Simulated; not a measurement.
# Phonon branches of ZrS₂

ZrS₂ (space group P3̄m1, No. 164); a = 3.628 Å and c = 5.885 Å. The phonons were computed with PBEsol from force constants that density-functional perturbation theory gave on 3 × 3 × 2 wavevectors (a plane-wave cutoff of 420 eV and 9 × 9 × 6 k-points), at the computed lattice constants. The density of states beside it is slightly smoothed.

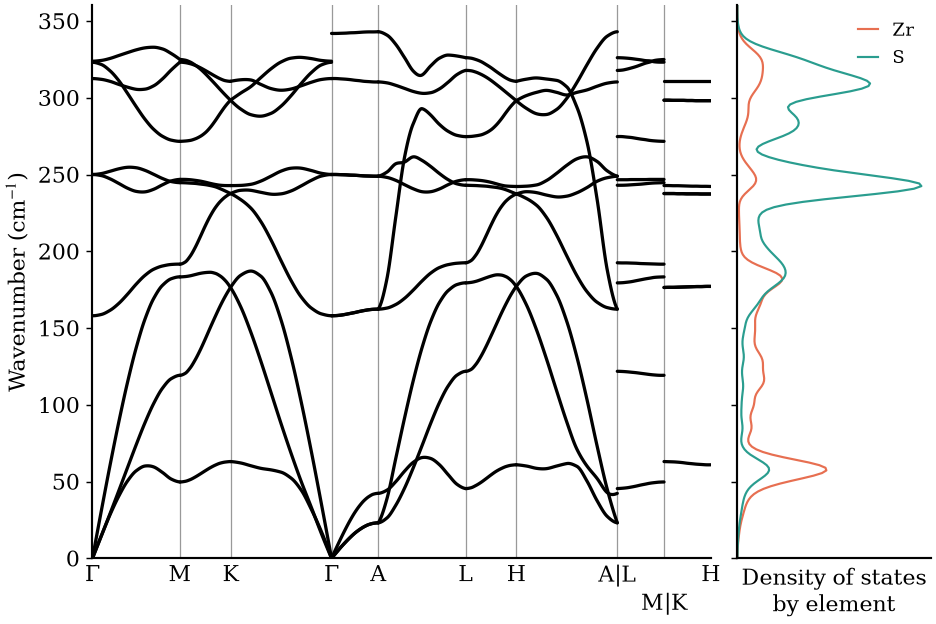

## Questions

1. What is the highest frequency on the path, in cm⁻¹ and in meV?
2. Which of the acoustic branches coincide along a line from Γ?
3. How many atoms does the primitive cell hold, judging by the number of branches?
4. What do the slopes of the acoustic branches at Γ tell?

## Answers

1. 343 cm⁻¹, which is 42.5 meV.
2. Along Γ–A, for example, the two lowest branches coincide: they are the transverse acoustic pair, which reaches 23.1 cm⁻¹ at A.
3. Three: there are 9 branches, three for each atom.
4. The slopes of the acoustic branches next to Γ give speeds of sound towards M of 2.7 km/s for the two transverse waves and 5.8 km/s for the longitudinal one.

In the lowest 30 % of the frequency range Zr has 72 % of the density of states, in the highest quarter S has 83 %. The LO–TO splitting is included. It puts the highest mode at Γ, approached from A, at 342 cm⁻¹; without it all modes there would lie at 323 cm⁻¹ or below. The splitting depends on the direction from which Γ is reached, so some branches jump there.

Its layers are held together partly by dispersion forces, which PBEsol leaves out, so spacings and soft modes between them are uncertain.

Cost of the run (DFPT phonons, PBEsol, ZrS2, 3 atoms, k-mesh 9×9×6, cutoff 420 eV, q-mesh 3×3×2): 11 s of wall time on 1 × NVIDIA GB200 (shared by up to 2 runs) with 18 threads of Arm Neoverse V2, shared host.
